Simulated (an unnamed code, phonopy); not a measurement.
## AlNi: pressure against volume, fitted and tested on a withheld row

The database entry behind the starting cell differs from later determinations by our own check (about 0.2 % short), so it need not match the best structure at ambient conditions.

System: AlNi, 1 Al and 1 Ni in the cell, space group Pm-3m. From the study “AlNi (Pm-3m): a volume series of phonon spectra”.

Method: DFT PBEsol, scalar-relativistic, plane waves, PAW (unnamed code). Settings shared by all rows: cutoff 420 eV. The run has no spin polarisation although the cell holds an element with an open d or f shell; a magnetic state could change the volume and the force constants.

The table, with one value held back:

| volume (Å³/atom) | pressure (GPa) |
| --- | --- |
| 11.37 | 5.64 |
| 11.546 | ? |
| 11.722 | 0.00 |
| 11.898 | -2.50 |
| 12.073 | -4.80 |
| 12.308 | -7.60 |

Choose a law, fit it, and give the withheld pressure (volume = 11.546 Å³/atom).

**Law.** The bulk modulus is B = −dP/d ln V, and it changes with volume, so the pressure is fitted as a parabola in u = ln(V/11.898). In symbols, P = c0 + c1 u + c2 u², with pressure in GPa.

**Fit.** Least squares on 5 rows gives c0 = -2.5028, c1 = -162.787 and c2 = 365.237.

| volume (Å³/atom) | u | computed | fit | computed − fit |
| --- | --- | --- | --- | --- |
| 11.37 | -0.045392 | 5.64 | 5.639 | 0.001 |
| 11.722 | -0.014903 | 0.00 | 0.004 | -0.004 |
| 11.898 | 0 | -2.50 | -2.503 | 0.003 |
| 12.073 | 0.014601 | -4.80 | -4.802 | 0.002 |
| 12.308 | 0.033879 | -7.60 | -7.599 | -0.001 |

At V = 11.898, where u = 0, the slope gives B = −dP/d ln V = 163 GPa. The fit crosses zero pressure at u = -0.0149, V = 11.72 Å³/atom.

**Prediction.** At volume = 11.546 Å³/atom, u = -0.030031, so the law predicts 2.715 GPa. The computed value is 2.70 GPa, 0.015 below the prediction (0.6 % of it). The row lies between fitted rows, so this is an interpolation. The miss is 6 times the rms residual of the fit, 0.003.

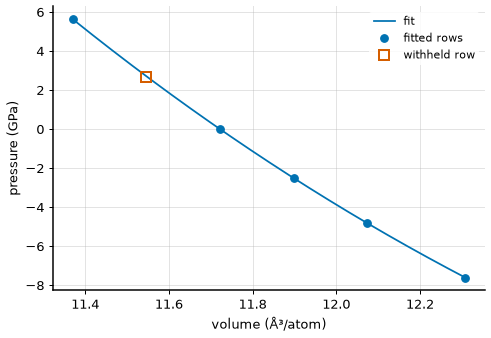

The rows, the fitted law and the withheld row.

Measured cost of this study's runs, whether or not they are used above (unnamed code, PBEsol, AlNi, 2 atoms, cutoff 420 eV), all on 8 threads of Arm Neoverse V1, shared host:

| run | k-mesh | q-mesh | runs | wall time |
| --- | --- | --- | --- | --- |
| SCF | 6×6×6 | – | 1 | 0.85 s |
| cell relaxation | 14×14×14 | – | 1 | 2 s |
| cell relaxation | 16×16×16 | – | 1 | 2.4 s |
| DFPT phonons | 16×16×16 | 4×4×4 | 6 | 2.7 to 2.9 min each |
| SCF | 16×16×16 | – | 5 | 0.65 to 1.2 s each |

[Hosts, paths, dates, database ids (printed as entryN), source tags and the programs' standing remarks are cut or masked in the printed files.]

[A step with changed settings may run another functional than the one named; its input shows which.]
